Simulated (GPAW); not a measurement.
# O K ELNES/XANES of Rb2O (R-3m) from DFT, part 3 of 3

What does one-electron theory with a core hole give for the O K edge of Rb2O (R-3m)?

GPAW 26.7.0; X-ray absorption from dipole matrix elements to empty bands, plane-wave PAW LDA.

So far. Step 5 (Spectrum with FCH, O atom 3): The hole costs E(hole) − E(ground) = 527.93 eV, and the lowest empty level of the hole cell on the spectrum's mesh lies at 2.87 eV, which puts the zero at 530.79 eV. One term is added: -8.83 eV, since the hole is spin-paired here and a spin-polarised one costs that much less in the free atom (computed apart). The photon energy is then 521.96 eV.

## Step 8: Spectrum with FCH, O atom 3

A smaller cell brings the holes closer; here they are 4.3 Å apart.

Changed against the first core-hole run: supercell atoms from 9 to 3; the field's mesh follows (2×2×2 to 4×4×4).

Contents of xas.py:

```python
import numpy as np
from ase import Atoms
from ase.parallel import parprint, paropen
from gpaw import GPAW, PW, FermiDirac, Mixer, MixerDif, setup_paths
from gpaw.test import gen
setup_paths.insert(0, '.')
gen('O', name='fch1s', xcname='LDA', corehole=(1, 0, 1), write_xml=True)
from gpaw.mpi import world
world.barrier()

atoms = Atoms('Rb2O',
    cell=[[-4.32497569, 0, 0],
     [2.16248784, -3.74553881, 0],
     [2.16248784, 1.24851294, 5.93898765]],
    scaled_positions=[[0.476398, 0.738199, 0.214597],
     [0.523602, 0.261801, 0.785403],
     [0, 0, 0]],
    pbc=True)
atoms.calc = calc = GPAW(legacy_gpaw=True, mode=PW(500, force_complex_dtype=True), xc='LDA', setups={2: 'fch1s'},
    kpts={'size': (4, 4, 4), 'gamma': True}, occupations=FermiDirac(0.02),
    charge=0, mixer=Mixer(0.1, 5, 50), maxiter=150,
    convergence={'density': 0.0001, 'eigenstates': 1e-6}, txt='scf.txt')
energy = atoms.get_potential_energy() + calc.get_reference_energy()
ef = calc.get_fermi_level()
out = dict(energy=energy, fermi=ef, forces=atoms.get_forces().tolist())
parprint(f'all-electron energy {energy:.4f} eV, Fermi level {ef:.4f} eV')
ev = np.array([[calc.get_eigenvalues(k, s) for k in range(len(calc.get_ibz_k_points()))] for s in range(calc.get_number_of_spins())])
out['homo'], out['lumo'], out['counts'] = ev[ev < ef].max(), ev[ev > ef].min(), sorted(set((ev < ef).sum((0, 2)).tolist()))
out['filled'] = (ev[:, 0] < ef).sum(1).tolist()

from ase.units import Ha
from gpaw.xas import dipole_matrix_elements
nb = int(calc.get_number_of_electrons() / 2) + 60
top, nb = nb, nb + 8 + nb // 12
nscf = calc.fixed_density(kpts={'size': (4, 4, 4), 'gamma': True}, nbands=nb,
    convergence={'bands': top, 'eigenstates': 1e-5}, maxiter=60, txt='nscf.txt')
cell = atoms.cell.array
ops = [cell.T @ U.T @ np.linalg.inv(cell.T) for U in nscf.wfs.kd.symmetry.op_scc]
filled = [12]  # bands filled in the ground state, by spin
E = np.arange(-6, 34, 0.1)
fwhm = np.interp(E, [4, 25], [0.9, 3.5])
Y, X, zero, highest = 0, 0, 1e9, 1e9
for spin in range(nscf.get_number_of_spins()):
    wfs = nscf.wfs
    A = dipole_matrix_elements(wfs.setups[2])
    eps = np.zeros((wfs.kd.nibzkpts, nb))
    d = np.zeros((3, A.shape[1], wfs.kd.nibzkpts, nb), complex)
    for kpt in wfs.kpt_u:
        if kpt.s == spin and 2 in kpt.P_ani:
            eps[kpt.k] = kpt.eps_n * Ha
            d[:, :, kpt.k] = (kpt.weight * wfs.nspins / 2) ** 0.5 * np.inner(A, kpt.P_ani[2])
    world.sum(eps)
    world.sum(d)
    T = np.einsum('amkn,bmkn->abkn', d, d.conj()).real
    T = sum(np.einsum('ai,ijkn,bj->abkn', R, T, R) for R in ops) / len(ops)
    empty = np.ones_like(eps, bool) & (np.arange(nb) >= filled[spin])
    zero, highest = min(zero, eps[empty].min()), min(highest, eps[:, top - 1].min())
    lines = [(eps, T, empty)] if spin == 0 else lines + [(eps, T, empty)]
for eps, T, empty in lines:
    f = np.einsum('aakn->akn', T).reshape(3, -1)
    x = eps.ravel() - zero
    w = np.interp(x, E, fwhm) / 2.35482
    g = np.exp(-0.5 * ((E[:, None] - x) / w) ** 2) / (w * (2 * np.pi) ** 0.5)
    Y = Y + (f * empty.ravel()) @ g.T
    X = X + (f * ~empty.ravel()) @ g.T
out.update(E=E.round(2).tolist(), xas=Y.tolist(), xes=X.tolist(), zero=zero, valid=highest - zero, nk=len(eps), nb=nb)
for i in range(0, len(E), 10):
    parprint(f'{E[i]:7.2f}', *(f'{v:10.3e}' for v in Y[:, i]))
import json
with paropen('out.json', 'w') as f:
    json.dump(out, f)
```

Launch:

```console
$ OMP_NUM_THREADS=1 mpirun -n 2 gpaw python xas.py
```

Numbers of over 12 decimals in the logs are rounded to 6 here.

The program printed:

```text
Input parameters:
  convergence: {density: 0.0001,
                eigenstates: 1e-06}
  kpts: {gamma: True,
         size: (4, 4, 4)}
  maxiter: 150
  mixer: {backend: pulay,
          beta: 0.1,
          method: separate,
          nmaxold: 5,
          weight: 50}
  mode: {ecut: 500.0,
         force_complex_dtype: True,
         name: pw}
  occupations: {fixmagmom: False,
                name: fermi-dirac,
[...]
*p    :    -0.067100
*d    :     0.000000
--------------------------------

Diagonalizing with gridspacing h=0.050

state   all-electron     PAW
-------------------------------
2s:      -1.594915    -1.596334
2p:      -1.067100    -1.073375
*d:                   -0.060686
*f:                   -0.013559
-------------------------------
all-electron energy -163524.2608 eV, Fermi level 0.9841 eV
[...]
32.00  5.133e-05  5.133e-05  5.287e-05
  33.00  4.780e-05  4.780e-05  4.552e-05
[key lines of the parts left out:]
Converged after 18 iterations.
Dipole moment: (0.000000, -0.000000, -0.000000) |e|*Ang
Free energy:    -33.506027
Fermi level: 0.98412
```

Elapsed: 55 s, on 2 MPI ranks of Arm Neoverse V2, shared host; peak memory 0.3 GiB; 1.8 min of CPU time.

These settings depart from the first run's and aren't meant as converged.

Against the first run the r.m.s. difference is 15 %. The highest intensity below 16 eV goes from 7.7 eV (2.01) to 7.3 eV (2.12).

```csv
E (eV),first run,this run
-2.0,0.00,0.00
-0.5,0.00,0.00
1.0,0.22,0.36
2.5,0.34,0.65
4.0,0.86,0.81
5.5,1.44,1.10
7.0,1.76,2.07
8.5,1.69,1.30
10.0,1.01,1.16
11.5,1.25,0.96
13.0,0.87,0.96
14.5,0.92,1.03
16.0,0.78,0.66
17.5,0.87,0.89
19.0,1.01,1.03
20.5,1.06,1.03
22.0,0.99,0.91
23.5,0.94,0.97
25.0,0.98,1.07
26.5,1.06,1.04
28.0,1.05,1.00
29.5,1.01,0.97
31.0,0.99,0.97
```

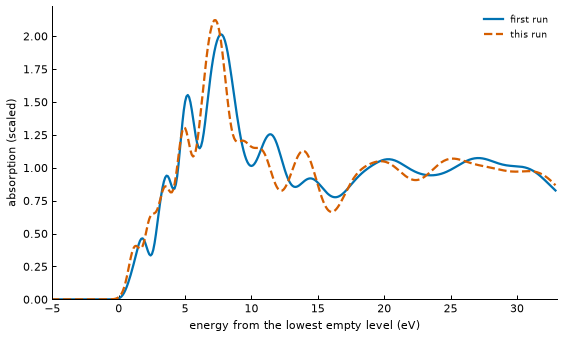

This run beside the first core-hole run.

## Step 9: What the core hole does

Both curves are counted from their own zero, so only the shift of weight within the empty states shows.

```csv
E (eV),no hole,FCH
-2.0,0.00,0.00
-1.0,0.00,0.00
0.0,0.02,0.01
1.0,0.68,0.22
2.0,0.92,0.43
3.0,0.55,0.65
4.0,1.11,0.86
5.0,1.14,1.50
6.0,1.13,1.16
7.0,1.17,1.76
8.0,1.89,1.96
9.0,1.65,1.34
10.0,1.18,1.01
11.0,1.19,1.21
12.0,1.23,1.16
13.0,0.86,0.87
14.0,0.90,0.90
15.0,0.98,0.89
16.0,0.73,0.78
17.0,0.60,0.81
18.0,0.72,0.93
19.0,0.83,1.01
20.0,0.87,1.06
21.0,0.84,1.05
22.0,0.78,0.99
23.0,0.73,0.95
24.0,0.76,0.95
25.0,0.82,0.98
26.0,0.83,1.04
27.0,0.83,1.07
28.0,0.83,1.05
29.0,0.82,1.02
30.0,0.81,1.01
31.0,0.83,0.99
32.0,0.83,0.92
```

With each curve scaled to its own mean, the area from −2 to 6 eV with the hole is 4.2 against 5.1, and the centre of weight from −1 to 20 eV moves by +0.6 eV (first and strongest maxima below 20 eV: 1.5 eV (1.12), 5.5 eV (1.36), 8.3 eV (1.94) and 11.6 eV (1.29) without the hole, 1.8 eV (0.46), 5.2 eV (1.55), 7.7 eV (2.01) and 11.4 eV (1.25) with it): the weight at the onset falls, probably as the absorber's own filled states drop away from the neighbours' empty ones and mix less with them.

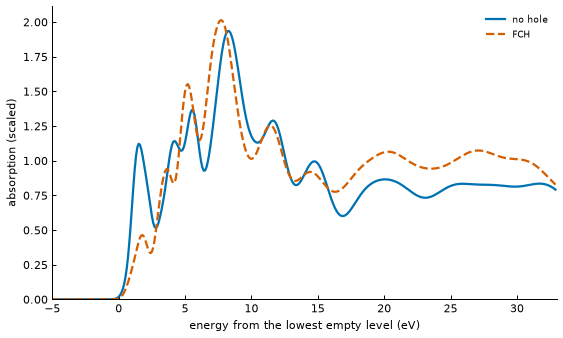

The O K edge with and without the core hole, each from its own zero; the highest intensity below 16 eV lies at 7.7 eV with the hole.

## Step 10: What came out

| Quantity | Value |
| --- | --- |
| absorber and edge | O K, atom 3 of the ground-state input (counted from 1) |
| surroundings | 6 Rb at 2.80 Å (distorted octahedral, site symmetry -3m) |
| highest intensity below 16 eV | 7.7 eV above the zero, height 2.01 |
| photon energy of the zero, with the added terms | 522.0 eV (raw 530.8 eV; LDA puts this hole about 4 eV below PBE, itself good to a few eV) |

In words: The O K edge of atom 3, with 6 Rb at 2.80 Å (distorted octahedral, site symmetry -3m), has its highest intensity of the first 16 eV at 7.7 eV above the zero, near 530 eV in photon energy (LDA puts this hole about 4 eV below PBE, itself good to a few eV), 2.0 times the mean level of the first 20 eV (Gaussian full width 0.9 eV up to 4 eV, rising linearly to 3.5 eV at 25 eV). With each curve scaled to its own mean, the area from −2 to 6 eV with the hole is 4.2 against 5.1, and the centre of weight from −1 to 20 eV moves by +0.6 eV (first and strongest maxima below 20 eV: 1.5 eV (1.12), 5.5 eV (1.36), 8.3 eV (1.94) and 11.6 eV (1.29) without the hole, 1.8 eV (0.46), 5.2 eV (1.55), 7.7 eV (2.01) and 11.4 eV (1.25) with it): the weight at the onset falls, probably as the absorber's own filled states drop away from the neighbours' empty ones and mix less with them. The neutral-cell energy lies +0.8 eV from the charged-cell zero, a gap made of the charged-cell error and of where the added electron settles. A cell with holes 4.3 Å apart changes the curve by 15 % r.m.s. (10 % after the best shift). At the O K edge of atom 3 polarisation matters most near 3.7 eV, where the curves differ by 1.5 on this scale. The holes are only 6.4 Å apart, so the shape is probably not converged with cell size; no larger cell was run here. The mesh is coarse (0.35 Å⁻¹ between points), so small maxima may be mesh ripples. The structure is a computed Materials Project entry and may be a hypothetical form.

[Banner, clock and machine lines of the logs are left out without a mark of their own.]

[Logs are printed without paths, hosts, clocks, repeated set-up lines and the standing remarks that a program may print on its own settings, such as how far it seeks lower states.]

[Hosts, paths, dates, database ids (printed as entryN), source tags and the programs' standing remarks are cut or masked in the printed files.]

[Lists of maxima count a maximum above −3 eV only where it reaches 4 % of the highest in the window and stands out from its surroundings by 2 % of it (1.5 % where it reaches 55 %); shoulders and weaker maxima are passed over, and of the rest the first, up to two pre-edge ones and the few strongest are named.]
